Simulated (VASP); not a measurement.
# A VASP study of Sr2NiWO6 (r2SCAN): structure first, properties next, part 4 of 7

Aim: relax Sr2NiWO6, then compute properties on the relaxed cell. The start is a cell from a database of measured crystal structures.

VASP 6.6.1, plane waves and PAW; the level of theory is named at each step.

Still holding for the runs below: The cell holds one magnetic atom, so no antiferromagnetic order fits into it. Experiment finds antiferromagnetic order in this phase (below 56 K, arxiv:2303.14370), so this ferromagnetic run describes another state. The valence top and the conduction bottom belong to opposite spins.

So far, gap on the k-mesh (eV): step 3 (relaxing cell and atoms (r2SCAN)) 2.18.

### Step 5. Bands along the symmetry lines (r2SCAN)

This step: r2SCAN, spin-polarised from a ferromagnetic start; plane waves and PAW (Sr_sv, Ni, W, O) (VASP 6.6.1).

Levels along the symmetry lines show where the bands peak and cross; KPOINTS_OPT computes them in the converged potential.

Contents of INCAR:

```
SYSTEM = Sr2NiWO6
PREC = Accurate
ENCUT = 520
EDIFF = 1E-06
NELM = 100
ISMEAR = 0
SIGMA = 0.05
LREAL = .FALSE.
ALGO = Normal
METAGGA = R2SCAN
LASPH = .TRUE.
NBANDS = 67
ISPIN = 2
MAGMOM = -0.002 -0.002 1.685 0.064 0.046 0.046 0.046 0.046 0.045 0.045
LMAXMIX = 4
LORBIT = 11
LWAVE = .FALSE.
LCHARG = .FALSE.
KPAR = 8
```

Contents of POSCAR:

```
Sr2NiWO6
1.0
   -2.7750362826      2.7750388521      3.9742880162
    2.7750362826     -2.7750388521      3.9742880162
    2.7750388521      2.7750362826     -3.9742880162
Sr Ni W O
2 1 1 6
Direct
    0.7500000000      0.2500000000      0.5000000000
    0.2500000000      0.7500000000      0.5000000000
    0.0000000000      0.0000000000      0.0000000000
    0.5000000000      0.5000000000      0.0000000000
    0.2241369928      0.2914338586      0.5155708514
    0.2914338586      0.7758630072      0.0672968658
    0.7758630072      0.7085661414      0.4844291486
    0.7085661414      0.2241369928      0.9327031342
    0.2580131857      0.2580131857      0.0000000000
    0.7419868143      0.7419868143      0.0000000000
```

Contents of KPOINTS:

```
Automatic mesh
0
Gamma
6 6 6
0 0 0
```

Contents of KPOINTS_OPT:

```
Line mode
12
Line-mode
Reciprocal
  0.00000000   0.00000000   0.00000000 GAMMA
  0.50000000  -0.50000000   0.00000000 X

  0.50000000  -0.50000000   0.00000000 X
  0.50000000  -0.50000000   0.24377494 Y

  0.50000000  -0.50000000   0.24377494 Y
  0.37188747  -0.37188747   0.37188747 S

  0.37188747  -0.37188747   0.37188747 S
  0.00000000   0.00000000   0.00000000 GAMMA

  0.00000000   0.00000000   0.00000000 GAMMA
  0.50000000   0.50000000  -0.50000000 Z

  0.50000000   0.50000000  -0.50000000 Z
  0.62811253   0.37188747  -0.37188747 S1

  0.62811253   0.37188747  -0.37188747 S1
  0.50000000   0.00000000   0.00000000 N

  0.50000000   0.00000000   0.00000000 N
  0.75000000  -0.25000000  -0.25000000 P

  0.75000000  -0.25000000  -0.25000000 P
  0.75622506   0.24377494  -0.50000000 Y1

  0.75622506   0.24377494  -0.50000000 Y1
  0.50000000   0.50000000  -0.50000000 Z

  0.50000000  -0.50000000   0.00000000 X
  0.75000000  -0.25000000  -0.25000000 P
```

Potentials, in the order of the species: Sr_sv, Ni, W and O (PBE family, release 64).

On the command line:

```sh
> mpirun -np 8 vasp_std
```

The program printed:

```text
[... set-up lines as in an earlier step ...]
 entering main loop
       N       E                     dE             d eps       ncg     rms          rms(c)
DAV:   1     0.514170730884E+03    0.51417E+03   -0.33512E+04  9648   0.112E+03
DAV:   2    -0.122233234082E+03   -0.63640E+03   -0.58224E+03 10409   0.326E+02
DAV:   3    -0.187271161774E+03   -0.65038E+02   -0.61908E+02 11906   0.106E+02
DAV:   4    -0.190690774485E+03   -0.34196E+01   -0.33548E+01 15168   0.188E+01
DAV:   5    -0.190749744703E+03   -0.58970E-01   -0.58915E-01 12549   0.251E+00    0.609E+01
DAV:   6    -0.156911462524E+03    0.33838E+02   -0.72304E+01 13763   0.520E+01    0.371E+01
DAV:   7    -0.155128766129E+03    0.17827E+01   -0.16465E+01 12169   0.580E+01    0.208E+01
DAV:   8    -0.155592942547E+03   -0.46418E+00   -0.34999E+00 13276   0.920E+00    0.133E+01
DAV:   9    -0.155616951071E+03   -0.24009E-01   -0.31360E-01 13601   0.403E+00    0.316E+00
DAV:  10    -0.155619795116E+03   -0.28440E-02   -0.90663E-02 13229   0.292E+00    0.128E+00
DAV:  11    -0.155623129575E+03   -0.33345E-02   -0.14288E-02 13523   0.105E+00    0.722E-01
DAV:  12    -0.155623271642E+03   -0.14207E-03   -0.16432E-03 11854   0.261E-01    0.361E-01
DAV:  13    -0.155623578455E+03   -0.30681E-03   -0.50031E-04 12235   0.225E-01    0.100E-01
DAV:  14    -0.155623604263E+03   -0.25808E-04   -0.98118E-05 12137   0.538E-02    0.347E-02
DAV:  15    -0.155623606248E+03   -0.19848E-05   -0.63686E-06 12816   0.185E-02    0.113E-02
DAV:  16    -0.155623604832E+03    0.14154E-05   -0.20208E-06  9347   0.159E-02    0.560E-03
DAV:  17    -0.155623604389E+03    0.44303E-06   -0.69941E-07  5654   0.587E-03
   1 F= -.15562360E+03 E0= -.15562360E+03  d E =-.466392E-19  mag=     2.0000
 Start KPOINTS_OPT (optional k-point list driver)
k-point batch [1-36\132]
       N       E                     dE             ncg
DAV:   1     0.953630708484E+04   -0.47765E+05     9648
DAV:   2    -0.126424275034E+05   -0.22179E+05    10512
DAV:   3    -0.149447682448E+05   -0.23023E+04    11897
DAV:   4    -0.150478715521E+05   -0.10310E+03    13752
DAV:   5    -0.150500137898E+05   -0.21422E+01    12973
DAV:   6    -0.150500411279E+05   -0.27338E-01    12866
DAV:   7    -0.150500417168E+05   -0.58885E-03    13157
DAV:   8    -0.150500417233E+05   -0.65191E-05     9870
DAV:   9    -0.150500417235E+05   -0.24588E-06     8034
[...]
k-point batch [109-132\132]
       N       E                     dE             ncg
DAV:   1     0.295742051927E+05   -0.39273E+05     6432
DAV:   2     0.147750463220E+05   -0.14799E+05     6960
DAV:   3     0.132351884583E+05   -0.15399E+04     8020
DAV:   4     0.131674244656E+05   -0.67764E+02     9213
DAV:   5     0.131659451272E+05   -0.14793E+01     8658
DAV:   6     0.131659267842E+05   -0.18343E-01     8527
DAV:   7     0.131659263381E+05   -0.44614E-03     8767
DAV:   8     0.131659263335E+05   -0.45316E-05     6634
DAV:   9     0.131659263334E+05   -0.14942E-06     5321
```

It took 17 min on 8 MPI ranks of Intel Xeon Platinum 8259CL at 2.50GHz (Skylake/Cascade Lake), shared host; peak memory 7.6 GiB.

From OUTCAR (step 5):

```text
The static configuration has the point symmetry C_4h.

 Found     36 irreducible k-points:

   k-points           NKPTS =     36   k-points in BZ     NKDIM =     36   number of bands    NBANDS=     67

   NELECT =      72.0000    total number of electrons

 E-fermi :   4.0436

 spin component 1
 k-point     1 :       0.0000    0.0000    0.0000
  band No.  band energies     occupation
    ...
     33       2.2842      1.00000
     34       2.2842      1.00000
     35       2.6729      1.00000
     36       2.7729      1.00000
     37       2.7729      1.00000
     38       6.5373      0.00000
     39       6.5374      0.00000
     40       6.6470      0.00000
     41       8.9153      0.00000
     42       9.3606      0.00000
    ...

 k-point     2 :       0.1667    0.0000   -0.0000
  band No.  band energies     occupation
    ...
     33       2.4223      1.00000
     34       2.6209      1.00000
     35       2.6694      1.00000
     36       2.8711      1.00000
     37       2.9552      1.00000
     38       6.5534      0.00000
     39       6.5836      0.00000
     40       6.6758      0.00000
     41       9.2372      0.00000
     42       9.7182      0.00000
    ...

 k-point     3 :       0.3333    0.0000   -0.0000
  band No.  band energies     occupation
    ...
     33       2.4345      1.00000
     34       2.4892      1.00000
     35       2.5282      1.00000
     36       3.4670      1.00000
     37       3.4845      1.00000
     38       6.5446      0.00000
     39       6.6184      0.00000
     40       6.7376      0.00000
     41      10.0561      0.00000
     42      10.4796      0.00000
    ...

 k-point     4 :       0.5000    0.0000    0.0000
  band No.  band energies     occupation
    ...
     33       2.4009      1.00000
     34       2.5083      1.00000
     35       2.5974      1.00000
     36       3.6952      1.00000
     37       3.7421      1.00000
     38       6.5226      0.00000
     39       6.6176      0.00000
     40       6.7662      0.00000
     41      10.8752      0.00000
     42      10.8843      0.00000
    ...

  Total       -0.0139994     -0.0139994     -0.0704174     -0.0000037     -0.0000000     -0.0000000
  in kB       -0.1832159     -0.1832159     -0.9215811     -0.0000478     -0.0000000     -0.0000000
  external PRESSURE =      -0.4293376 kB  Pullay stress =       0.0000000 kB

 POSITION                                       TOTAL-FORCE (eV/Angst)
 -----------------------------------------------------------------------------------
      0.00000      2.77504      1.98714         0.000000      0.000000      0.000000
      2.77504     -0.00000      1.98714         0.000000      0.000000      0.000000
      0.00000      0.00000      0.00000         0.000000      0.000000      0.000000
      0.00000      0.00000      3.97429         0.000000      0.000000      0.000000
      1.61748      1.24398      0.00000         0.004487      0.002298      0.000000
      1.53106     -1.15756      3.97429        -0.002298      0.004487     -0.000000
      1.15756      1.53106      3.97429        -0.004487     -0.002298     -0.000000
      1.24398      3.93259      0.00000         0.002298     -0.004487     -0.000000
      0.00000      0.00000      2.05084         0.000000      0.000000      0.001732
      0.00000      0.00000      5.89774         0.000000      0.000000     -0.001732
 -----------------------------------------------------------------------------------
    total drift:                                0.000000      0.000000      0.000000

  FREE ENERGIE OF THE ION-ELECTRON SYSTEM (eV)
  ---------------------------------------------------
  free  energy   TOTEN  =      -155.6236043894 eV

  energy  without entropy=     -155.6236043894  energy(sigma->0) =     -155.62360439

[... 9 parts as in an earlier step ...]

[... 9 further parts left out ...]
```

Spin-orbit coupling is off here; with elements this heavy it splits and shifts levels by tenths of an eV or more.

This step gave:

- electronic steps: 17
- bands: 67
- Fermi energy: 4.044 eV
- pressure: -0.04293 GPa
- least gap on mesh and path: 2.178 eV
- least direct gap on mesh and path: 2.317 eV

Spin up. Electronic bands along the path, in eV, zero at the valence-band top; v1 is the highest filled band, c1 the lowest empty one:

| point | v4 | v3 | v2 | v1 | c1 | c2 | c3 | c4 |
| --- | --- | --- | --- | --- | --- | --- | --- | --- |
| Γ | -1.46 | -1.07 | -0.97 | -0.97 | 2.80 | 2.80 | 2.90 | 5.17 |
| X | -1.38 | -1.04 | -0.80 | -0.56 | 2.63 | 3.38 | 3.45 | 6.14 |
| Y | -1.07 | -0.96 | -0.81 | -0.54 | 2.94 | 3.00 | 3.45 | 6.61 |
| S | -1.03 | -0.89 | -0.86 | -0.59 | 2.80 | 3.26 | 3.33 | 6.51 |
| Γ | -1.46 | -1.07 | -0.97 | -0.97 | 2.80 | 2.80 | 2.90 | 5.17 |
| Z | -1.53 | -0.93 | -0.80 | -0.80 | 2.70 | 3.47 | 3.47 | 6.03 |
| S1 | -1.03 | -0.89 | -0.86 | -0.59 | 2.80 | 3.26 | 3.33 | 6.51 |
| N | -1.23 | -1.14 | -0.05 | 0.00 | 2.78 | 2.88 | 3.02 | 7.13 |
| P | -1.04 | -1.04 | -0.64 | -0.57 | 2.97 | 2.97 | 3.42 | 6.72 |
| Y1 | -1.07 | -0.96 | -0.81 | -0.54 | 2.94 | 3.00 | 3.45 | 6.61 |
| Z | -1.53 | -0.93 | -0.80 | -0.80 | 2.70 | 3.47 | 3.47 | 6.03 |
| jump to X | -1.38 | -1.04 | -0.80 | -0.56 | 2.63 | 3.38 | 3.45 | 6.14 |
| P | -1.04 | -1.04 | -0.64 | -0.57 | 2.97 | 2.97 | 3.42 | 6.72 |

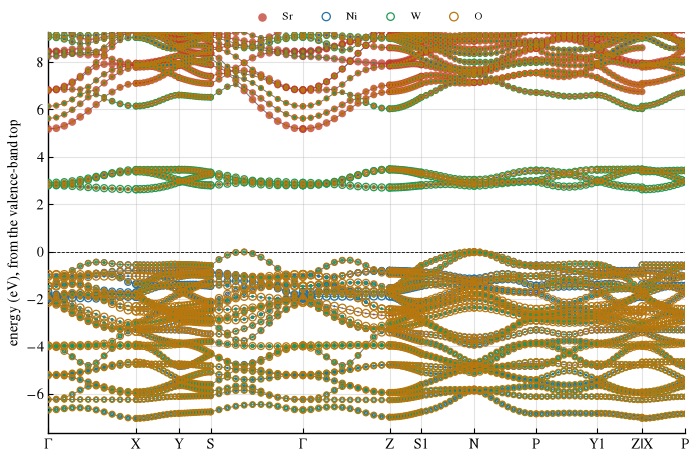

Electronic bands along the path; dots are coloured as in the legend, and their area grows with the weight.

Spin down. The electronic bands at the labelled points (eV, zero at the valence-band top; v1 is the highest filled band, c1 the lowest empty one):

| point | v4 | v3 | v2 | v1 | c1 | c2 | c3 | c4 |
| --- | --- | --- | --- | --- | --- | --- | --- | --- |
| Γ | -1.21 | -1.03 | -0.79 | -0.79 | 2.24 | 2.51 | 2.88 | 2.88 |
| X | -1.04 | -0.97 | -0.14 | -0.13 | 2.45 | 2.70 | 2.88 | 3.47 |
| Y | -1.46 | -0.44 | -0.37 | -0.15 | 2.62 | 2.91 | 2.96 | 3.26 |
| S | -1.18 | -0.61 | -0.23 | -0.20 | 2.58 | 2.84 | 3.21 | 3.28 |
| Γ | -1.21 | -1.03 | -0.79 | -0.79 | 2.24 | 2.51 | 2.88 | 2.88 |
| Z | -1.06 | -1.00 | -0.14 | -0.14 | 2.18 | 2.83 | 3.08 | 3.49 |
| S1 | -1.18 | -0.61 | -0.23 | -0.20 | 2.58 | 2.84 | 3.21 | 3.28 |
| N | -1.35 | -0.53 | -0.45 | -0.38 | 2.80 | 2.89 | 3.04 | 3.38 |
| P | -1.54 | -0.42 | -0.42 | -0.13 | 2.79 | 2.85 | 2.99 | 2.99 |
| Y1 | -1.46 | -0.44 | -0.37 | -0.15 | 2.62 | 2.91 | 2.96 | 3.26 |
| Z | -1.06 | -1.00 | -0.14 | -0.14 | 2.18 | 2.83 | 3.08 | 3.49 |
| jump to X | -1.04 | -0.97 | -0.14 | -0.13 | 2.45 | 2.70 | 2.88 | 3.47 |
| P | -1.54 | -0.42 | -0.42 | -0.13 | 2.79 | 2.85 | 2.99 | 2.99 |

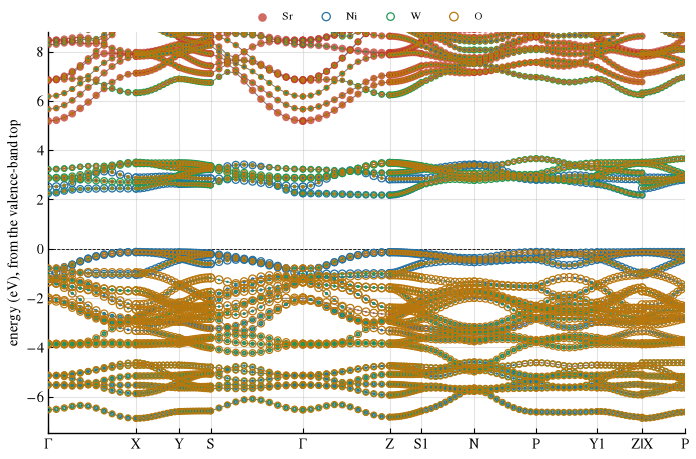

Electronic bands along the path; dots are coloured as in the legend, and their area grows with the weight.

The path finds the gap of the mesh within 0.02 eV, so the mesh comes close to both band edges.

### Step 6. Density of states (r2SCAN)

A density of states needs more k-points than a total energy; ISMEAR = -5 takes tetrahedra, and LORBIT projects the states on the PAW spheres. The mesh is finer than in the run before.

Changes to INCAR since step 5:

```diff
@@ -5,3 +5,3 @@
 NELM = 100
-ISMEAR = 0
+ISMEAR = -5
 SIGMA = 0.05
@@ -19 +19,2 @@
 KPAR = 8
+NEDOS = 2001
```

POSCAR is that of step 5.

Contents of KPOINTS:

```
Automatic mesh
0
Gamma
9 9 9
0 0 0
```

On the command line:

```sh
> mpirun -np 8 vasp_std
```

The program printed:

```text
[... set-up lines as in an earlier step ...]
 entering main loop
       N       E                     dE             d eps       ncg     rms          rms(c)
DAV:   1     0.519622051960E+03    0.51962E+03   -0.33362E+04 28148   0.112E+03
DAV:   2    -0.121398182216E+03   -0.64102E+03   -0.58635E+03 30242   0.327E+02
DAV:   3    -0.186890127039E+03   -0.65492E+02   -0.62423E+02 34373   0.107E+02
DAV:   4    -0.190684603455E+03   -0.37945E+01   -0.37271E+01 44680   0.193E+01
DAV:   5    -0.190748904782E+03   -0.64301E-01   -0.64028E-01 36181   0.259E+00    0.609E+01
DAV:   6    -0.156932377920E+03    0.33817E+02   -0.72663E+01 40138   0.523E+01    0.371E+01
DAV:   7    -0.155125345650E+03    0.18070E+01   -0.16568E+01 35486   0.587E+01    0.208E+01
DAV:   8    -0.155593441787E+03   -0.46810E+00   -0.35308E+00 38614   0.930E+00    0.133E+01
DAV:   9    -0.155617055099E+03   -0.23613E-01   -0.31474E-01 39931   0.407E+00    0.318E+00
DAV:  10    -0.155619840653E+03   -0.27856E-02   -0.92011E-02 38681   0.298E+00    0.129E+00
DAV:  11    -0.155623191310E+03   -0.33507E-02   -0.14566E-02 39439   0.107E+00    0.722E-01
DAV:  12    -0.155623325805E+03   -0.13450E-03   -0.16605E-03 34656   0.261E-01    0.362E-01
DAV:  13    -0.155623630074E+03   -0.30427E-03   -0.51773E-04 35713   0.234E-01    0.103E-01
DAV:  14    -0.155623657317E+03   -0.27242E-04   -0.10112E-04 35414   0.552E-02    0.350E-02
DAV:  15    -0.155623659347E+03   -0.20303E-05   -0.65721E-06 37443   0.190E-02    0.115E-02
DAV:  16    -0.155623657946E+03    0.14010E-05   -0.20504E-06 27079   0.165E-02    0.578E-03
DAV:  17    -0.155623657475E+03    0.47047E-06   -0.71506E-07 16511   0.613E-03
   1 F= -.15562366E+03 E0= -.15562366E+03  d E =0.000000E+00  mag=     2.0000
```

The job ended after 18 min (8 MPI ranks; peak memory 9.9 GiB; 2.2 h of CPU time).

From OUTCAR (step 6):

```text
   k-points           NKPTS =    105   k-points in BZ     NKDIM =    105   number of bands    NBANDS=     67

   NELECT =      72.0000    total number of electrons

 E-fermi :   3.7285

 k-point     2 :       0.1111    0.0000    0.0000
  band No.  band energies     occupation
    ...
     33       2.3968      1.00000
     34       2.6273      1.00000
     35       2.6992      1.00000
     36       2.7325      1.00000
     37       2.8022      1.00000
     38       6.5468      0.00000
     39       6.5618      0.00000
     40       6.6603      0.00000
     41       9.0611      0.00000
     42       9.5299      0.00000
    ...

  Total       -0.0138488     -0.0138488     -0.0701424     -0.0000037      0.0000000     -0.0000000
  in kB       -0.1812447     -0.1812447     -0.9179822     -0.0000484      0.0000000     -0.0000000
  external PRESSURE =      -0.4268239 kB  Pullay stress =       0.0000000 kB

 POSITION                                       TOTAL-FORCE (eV/Angst)
 -----------------------------------------------------------------------------------
      0.00000      2.77504      1.98714         0.000000     -0.000000      0.000000
      2.77504     -0.00000      1.98714         0.000000     -0.000000      0.000000
      0.00000      0.00000      0.00000         0.000000     -0.000000      0.000000
      0.00000      0.00000      3.97429         0.000000     -0.000000      0.000000
      1.61748      1.24398      0.00000         0.004523      0.002313     -0.000000
      1.53106     -1.15756      3.97429        -0.002313      0.004523      0.000000
      1.15756      1.53106      3.97429        -0.004523     -0.002313      0.000000
      1.24398      3.93259      0.00000         0.002313     -0.004523      0.000000
      0.00000      0.00000      2.05084         0.000000     -0.000000      0.001769
      0.00000      0.00000      5.89774         0.000000     -0.000000     -0.001769
 -----------------------------------------------------------------------------------
    total drift:                                0.000000      0.000000      0.000000

  FREE ENERGIE OF THE ION-ELECTRON SYSTEM (eV)
  ---------------------------------------------------
  free  energy   TOTEN  =      -155.6236574754 eV

  energy  without entropy=     -155.6236574754  energy(sigma->0) =     -155.62365748

[... 10 parts as in an earlier step ...]

[... 13 further parts left out ...]
```

Numbers from this step:

* irreducible k points: 105
* free energy (TOTEN): -155.6237 eV
* Fermi energy: 3.728 eV
* pressure: -0.04268 GPa
* valence top at k: 0.4444, 0, 0
* conduction bottom at k: -0.4444, -0.4444, 0.4444
* least direct gap at k: -0.4444, -0.4444, 0.4444
* gap on the k-mesh: 2.210 eV
* least direct gap on the k-mesh: 2.329 eV

The density of states has structure finer than the step of the table below, so its rows give means over 1 eV, whole bins alone (the curve runs from -12.0 to 6.82 eV). Peaks (eV: height): total down -5.6: 10.1, -4.8: 6.97, -0.3: 6.17, 3.3: 6.83; total up -1.5: 7.05, -1.2: 7.11, -1.0: 8.60, 2.9: 7.29; O p up -5.8: 2.63, -2.1: 3.17, -1.5: 3.28, -1.0: 3.80; O p down -5.6: 4.83, -3.7: 3.00, -1.9: 3.92, -1.3: 3.18; Ni d up -3.4: 1.07, -1.5: 2.25, -1.2: 3.15, -1.0: 3.26.

States under -12.0 eV and over 6.8 eV are left out. Table of density of states by energy, zero at the valence-band top; means over each step; 7 of 22 lines; values in states/eV/cell:

| energy (eV) | total down | total up | O p up | O p down | Ni d up | Ni d down | W d up |
| --- | --- | --- | --- | --- | --- | --- | --- |
| -8 | 0 | 0 | 0 | 0 | 0 | 0 | 0 |
| -7 | 0.218 | 0.550 | 0.256 | 0.102 | 0.0185 | 8.7e-4 | 0.152 |
| -6 | 2.40 | 2.77 | 1.23 | 1.14 | 0.326 | 0.0578 | 0.593 |
| -5 | 3.44 | 3.58 | 1.47 | 1.50 | 0.369 | 0.0879 | 0.711 |
| -4 | 2.42 | 2.69 | 1.27 | 1.30 | 0.473 | 0.173 | 0.0469 |
| -3 | 3.36 | 2.97 | 1.42 | 1.80 | 0.571 | 0.408 | 0.0690 |
| -2 | 4.57 | 4.66 | 2.53 | 2.90 | 0.776 | 0.265 | 0.0787 |
| -1 | 2.54 | 4.81 | 2.00 | 1.23 | 1.96 | 0.772 | 0.0599 |
| 0 | 2.05 | 0.989 | 0.431 | 0.407 | 0.401 | 1.46 | 0.0119 |
| 1 | 0 | 0 | 0 | 0 | 0 | 0 | 0 |
| 2 | 0.151 | 0 | 0 | 0.0116 | 0 | 0.0825 | 0 |
| 3 | 4.72 | 2.99 | 0.627 | 0.778 | 0.0338 | 1.53 | 1.88 |
| 4 | 0.131 | 0.0121 | 0.00323 | 0.0302 | 1.4e-5 | 0.0280 | 0.00759 |
| 5 | 0.0164 | 0.0173 | 3.5e-4 | 3.2e-4 | 0 | 0 | 7.7e-6 |
| 6 | 0.395 | 0.493 | 0.0281 | 0.0218 | 4.2e-4 | 4.7e-4 | 0.0453 |

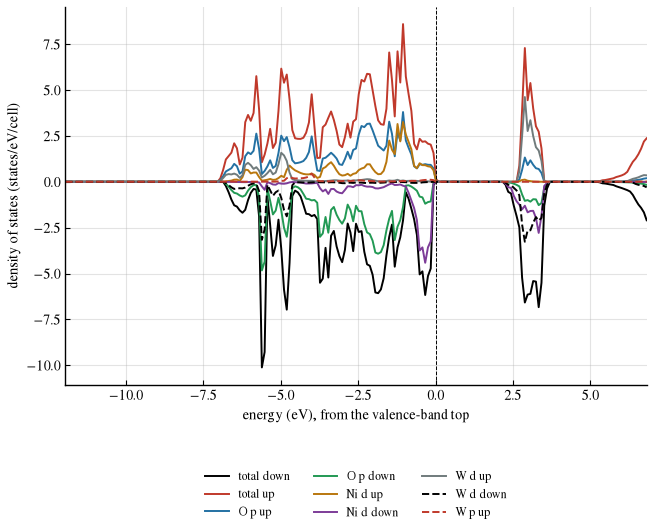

Density of states against energy. Down spins are drawn negative.

The gap on this mesh is 2.21 eV. In the top eV of the valence band the largest shares in the PAW spheres are Ni d 58 % and O p 30 %. The rest lies in smaller channels or between the spheres.

(Part 4 of 7 ends here.)

[Lines on the potential files, build, host, timing and source positions are cut from VASP's logs without a mark.]

[Logs are printed without paths, hosts, clocks, repeated set-up lines and the standing remarks that a program may print on its own settings, such as how far it seeks lower states.]

[Hosts, paths, dates, database ids (printed as entryN), source tags and the programs' standing remarks are cut or masked in the printed files.]

[A measured line is paired with the nearest computed mode of its activity, which favours agreement.]

[In band tables of VASP the shares of atoms and orbitals are scaled to a sum of 1 inside the atoms' spheres.]
